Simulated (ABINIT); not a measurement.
# Quasiparticle gap of CuCl (R3m) in ABINIT

Wanted: ground state, empty states, screening and self-energy for CuCl (R3m).

Main program and level: ABINIT 10.8.3; LDA and many-body steps on it, plane waves.

In doubt: a PseudoDojo file used here is known to give poor structures and forces, which bears on pressures, cells, forces and phonons.

## Step 1: Set-up

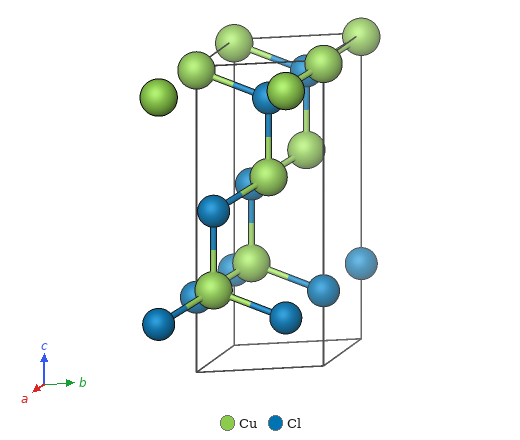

Start, viewed slightly off an axis; copper green, chlorine blue. 2×1×1 cells are drawn. This picture shows the conventional cell, with its axes. Bonds to atoms that aren't drawn are left out. Some periodic images of atoms are drawn too.

The cell and positions are those that the Materials Project relaxed with its own functionals (PBE, PBE+U or r2SCAN), kept fixed. This is not the form that CuCl usually takes at ambient conditions.

## Step 2: Ground state

This step: ABINIT 10.8.3; DFT, LDA, plane waves, norm-conserving pseudopotentials.

The ground-state density comes first.

The input, run.abi:

```
acell 3*1.0 Angstrom
rprim 
  1.917158992637 1.106872260478 3.068559507900
  -1.917158992637 1.106872260478 3.068559507900
  -0.000000000000 -2.213744520957 3.068559507900
ntypat 2
znucl 29 17
natom 2
typat 1 2
xred 
  0.987294000000 0.987294000000 0.987294000000
  0.245706000000 0.245706000000 0.245706000000
pp_dirpath "pseudos"
pseudos "Cu.upf, Cl.upf"
ecut 38
ngkpt 6 6 6
nshiftk 1
shiftk 0 0 0
kptopt 1
chksymbreak 0
nband 18
occopt 1
tolvrs 1e-10
nstep 60
prtwf 0
optforces 0
optstress 0
indata_prefix "in"
outdata_prefix "out"
tmpdata_prefix "tmp"
```

Launch:

```sh
$ OMP_NUM_THREADS=1 mpirun -n 8 abinit run.abi > log
```

Numbers of over 12 decimals in the logs are rounded to 6 here.

Output:

```text
.Version 10.8.3 of ABINIT. v10.8.2 released Aug 2026.

 Symmetries : space group R3 m (#160); Bravais hR (rhombohedral)
================================================================================
 Values of the parameters that define the memory need of the present run
     intxc =       0    ionmov =       0      iscf =       7    lmnmax =       6
     lnmax =       6     mgfft =      40  mpssoang =       3    mqgrid =    3001
     natom =       2  nloc_mem =       1    nspden =       1   nspinor =       1
    nsppol =       1      nsym =       6    n1xccc =    2501    ntypat =       2
    occopt =       1   xclevel =       1
-    mband =          18        mffmem =           1         mkmem =           4
       mpw =        2966          nfft =       64000          nkpt =          32
================================================================================
  Rough estimation (10% accuracy) of disk space for files :
================================================================================

--------------------------------------------------------------------------------
------------- Echo of variables that govern the present computation ------------
--------------------------------------------------------------------------------
 -outvars: echo values of preprocessed input variables --------
            acell      1.8897261259E+00  1.8897261259E+00  1.8897261259E+00 Bohr

      chksymbreak           0
             ecut      3.80000000E+01 Hartree
-          fftalg         312

              ixc       -1012
              kpt      0.00000000E+00  0.00000000E+00  0.00000000E+00
                       1.66666667E-01  0.00000000E+00  0.00000000E+00
                       3.33333333E-01  0.00000000E+00  0.00000000E+00
                       5.00000000E-01  0.00000000E+00  0.00000000E+00
                       1.66666667E-01  1.66666667E-01  0.00000000E+00
                       3.33333333E-01  1.66666667E-01  0.00000000E+00
                       5.00000000E-01  1.66666667E-01  0.00000000E+00
                      -3.33333333E-01  1.66666667E-01  0.00000000E+00
                      -1.66666667E-01  1.66666667E-01  0.00000000E+00
   [... 21 further rows ...]
                      -3.33333333E-01  5.00000000E-01  3.33333333E-01
                       5.00000000E-01  5.00000000E-01  5.00000000E-01
         kptrlatt        6    0    0      0    6    0      0    0    6
          kptrlen      4.29014447E+01
P           mkmem           4
            natom           2
            nband          18
            ngfft          40      40      40
             nkpt          32
            nstep          60
             nsym           6
           ntypat           2
              occ      2.000000  2.000000  2.000000  2.000000  2.000000  2.000000
                       2.000000  2.000000  2.000000  2.000000  2.000000  2.000000
                       2.000000  0.000000  0.000000  0.000000  0.000000  0.000000
        optforces           0
        optstress           0
            prtwf           0
            rprim      1.9171589926E+00  1.1068722605E+00  3.0685595079E+00
[...]
spgroup         160

           tolvrs      1.00000000E-10

             xred      9.8729400000E-01  9.8729400000E-01  9.8729400000E-01
[...]
znucl       29.00000   17.00000

================================================================================

 chkinp: Checking input parameters for consistency.

================================================================================
== DATASET  1 ==================================================================
-   mpi_nproc: 8, omp_nthreads: 1 (-1 if OMP is not activated)

--- !DatasetInfo
iteration_state: {dtset: 1, }
dimensions: {natom: 2, nkpt: 32, mband: 18, nsppol: 1, nspinor: 1, nspden: 1, mpw: 2966, }
cutoff_energies: {ecut:  38.0, pawecutdg:  -1.0, }
electrons: {nelect:   2.60000000E+01, charge:   0.00000000E+00, occopt:   1.00000000E+00, tsmear:   1.00000000E-02, }

 Real(R)+Recip(G) space primitive vectors, cartesian coordinates (Bohr,Bohr^-1):
 R(1)=  3.6229054  2.0916854  5.7987371  G(1)=  0.1380108  0.0796806  0.0574838
 R(2)= -3.6229054  2.0916854  5.7987371  G(2)= -0.1380108  0.0796806  0.0574838
 R(3)=  0.0000000 -4.1833709  5.7987371  G(3)=  0.0000000 -0.1593611  0.0574838
 Unit cell volume ucvol=  2.6365623E+02 bohr^3
 Angles (23,13,12)=  6.08862747E+01  6.08862747E+01  6.08862747E+01 degrees

 getcut: wavevector=  0.0000  0.0000  0.0000  ngfft=  40  40  40
         ecut(hartree)=     38.000   => boxcut(ratio)=   2.01632

--- Pseudopotential description ------------------------------------------------
- Cu Generated using ONCVPSP code by D. R. Hamann
- 29.00000  19.00000  180309                  znucl, zion, pspdat
12 -1012 2 -1 1456                            pspcod,pspxc,lmax,lloc,mmax
     nproj     2     2     2
  pspatm : epsatm=   21.75811831
         --- l  ekb(1:nproj) -->
[...]
pspatm: atomic psp has been read  and splines computed

- Cl Generated using ONCVPSP code by D. R. Hamann
- 17.00000   7.00000  180309                  znucl, zion, pspdat
12 -1012 2 -1 1016                            pspcod,pspxc,lmax,lloc,mmax
     nproj     2     2     2
  pspatm : epsatm=    8.88507506
         --- l  ekb(1:nproj) -->
[...]
2   -2.920207   -0.831515
 pspatm: atomic psp has been read  and splines computed

   7.96723027E+02                                ecore*ucvol(ha*bohr**3)
--------------------------------------------------------------------------------

_setup2: Arith. and geom. avg. npw (full set) are    2950.894    2950.874

================================================================================

--- !BeginCycle
iteration_state: {dtset: 1, }
solver: {iscf: 7, nstep: 60, nline: 4, wfoptalg: 0, }
tolerances: {tolvrs: 1.00E-10, }

     iter   Etot(hartree)      deltaE(h)  residm     vres2
 ETOT  1  -203.92785737148    -2.039E+02 3.333E-01 4.304E+03
 ETOT  2  -203.97204283237    -4.419E-02 1.737E-01 9.704E+03
 ETOT  3  -205.62172574229    -1.650E+00 3.271E-02 1.418E+03
 ETOT  4  -205.77194226635    -1.502E-01 2.146E-03 5.896E+02
 ETOT  5  -205.84497947862    -7.304E-02 2.795E-02 1.982E+02
 ETOT  6  -205.87732576075    -3.235E-02 3.400E-03 3.547E+01
 ETOT  7  -205.88338754746    -6.062E-03 5.662E-04 4.808E+00
 ETOT  8  -205.88437625332    -9.887E-04 2.646E-04 1.539E-01
 ETOT  9  -205.88440736908    -3.112E-05 2.626E-04 2.016E-02
 ETOT 10  -205.88441191621    -4.547E-06 1.038E-04 1.438E-04
 ETOT 11  -205.88441195408    -3.788E-08 9.689E-05 9.519E-06
 ETOT 12  -205.88441195652    -2.431E-09 4.324E-05 1.639E-07
 ETOT 13  -205.88441195655    -3.197E-11 3.551E-05 5.238E-09
 ETOT 14  -205.88441195655    -3.610E-12 1.812E-05 2.937E-11

 At SCF step   14       vres2   =  2.94E-11 < tolvrs=  1.00E-10 =>converged.

--- !ResultsGS
iteration_state: {dtset: 1, }
comment   : Summary of ground state results
lattice_vectors:
- [  3.6229054,   2.0916854,   5.7987371, ]
- [ -3.6229054,   2.0916854,   5.7987371, ]
- [ -0.0000000,  -4.1833709,   5.7987371, ]
lattice_lengths: [   7.15024,    7.15024,    7.15024, ]
lattice_angles: [ 60.886,  60.886,  60.886, ] # degrees, (23, 13, 12)
lattice_volume:   2.6365623E+02
convergence: {deltae: -3.610E-12, res2:  2.937E-11, residm:  1.812E-05, diffor:  0.000E+00, }
etotal    :  -2.05884412E+02
entropy   :   0.00000000E+00
fermie    :   1.54294507E-01
cartesian_stress_tensor: null
pressure_GPa: null
xred      :
- [  9.8729E-01,   9.8729E-01,   9.8729E-01, Cu]
- [  2.4571E-01,   2.4571E-01,   2.4571E-01, Cl]
cartesian_forces: null
force_length_stats: {min: null, max: null, mean: null, }

 Integrated electronic density in atomic spheres:
 ------------------------------------------------
 Atom  Sphere_radius  Integrated_density
    1        2.00000         17.37448944
    2        2.00000          5.05684535
================================================================================

 ----iterations are completed or convergence reached----

 Mean square residual over all n,k,spin=   62.478E-09; max=  18.124E-06
 reduced coordinates (array xred) for    2 atoms
       0.987294000000      0.987294000000      0.987294000000
       0.245706000000      0.245706000000      0.245706000000
 rms dE/dt=  0.0000E+00; max dE/dt=  0.0000E+00; dE/dt below (all hartree)
    1       0.000000000000      0.000000000000      0.000000000000
    2       0.000000000000      0.000000000000      0.000000000000

 cartesian coordinates (angstrom) at end:
    1      0.000000    -9.9e-13     9.088711
    2      0.000000    -2.5e-13     2.261890
 length scales=  1.889726125908  1.889726125908  1.889726125908 bohr
              =  1.000000000000  1.000000000000  1.000000000000 angstroms
 prteigrs : about to open file out_EIG
 Fermi (or HOMO) energy (hartree) =   0.15429   Average Vxc (hartree)=  -0.37769
 Eigenvalues (hartree) for nkpt=  32  k points:
 kpt#   1, nband= 18, wtk=  0.00463, kpt=  0.0000  0.0000  0.0000 (reduced coord)
  -3.90346   -2.35487   -2.35487   -2.35434   -0.46803   -0.03010   -0.03010   -0.02095
   0.09479    0.09479    0.14990    0.15429    0.15429    0.16882    0.39183    0.39183
   0.40356    0.57511
 prteigrs : prtvol=0 or 1, do not print more k-points.

--- !EnergyTerms
iteration_state     : {dtset: 1, }
comment             : Components of total free energy in Hartree
kinetic             :  9.29719712615024E+01
hartree             :  8.44595412934856E+01
xc                  : -2.75326381682369E+01
Ewald energy        : -1.02829593756506E+02
psp_core            :  3.02182515894417E+00
local_psp           : -2.24350180242072E+02
non_local_psp       : -3.16253375036682E+01
total_energy        : -2.05884411956551E+02
total_energy_eV     : -5.60240025577639E+03
band_energy         : -2.20313119447945E+01

== END DATASET(S) ==============================================================
================================================================================

 -outvars: echo values of variables after computation  --------
           etotal     -2.0588441196E+02
            nband          18
             nkpt          32
          spgroup         160
 [... the other variables as echoed above ...]

 Calculation completed.
```

Run time: 21 s. Hardware: 8 MPI ranks of Arm Neoverse N1, shared host; peak memory 0.56 GiB; 2.8 min of CPU time.

Numbers from this step:

```
total energy               : -5602.4003 eV
gap                        : 0.3954 eV
k of the valence top       : 0, 0, 0
k of the conduction bottom : 0, 0, 0
least direct gap           : 0.3954 eV
```

The gap is direct, at Γ.

(Continued in part 2 of 3.)

[Paths, hosts, dates, memory and timing lines, banners, echoed tables and standing remarks are left out of the program output.]

[Logs are printed without paths, hosts, clocks, repeated set-up lines and the standing remarks that a program may print on its own settings, such as how far it seeks lower states.]

[Runs of the session that timed out or met a known fault of the program may be left out.]

[Hosts, paths, dates, database ids (printed as entryN), source tags and the programs' standing remarks are cut or masked in the printed files.]

[G0W0 gaps are taken among the corrected bands and points alone; a level outside them can change the order at an edge.]

[Where the unnamed code stands beside ABINIT at settings called matched, ABINIT's density can come from a denser mesh and the files from another edition; pairs whose starting gaps differed by over 0.03 eV were left out, so agreement reads better than it is.]
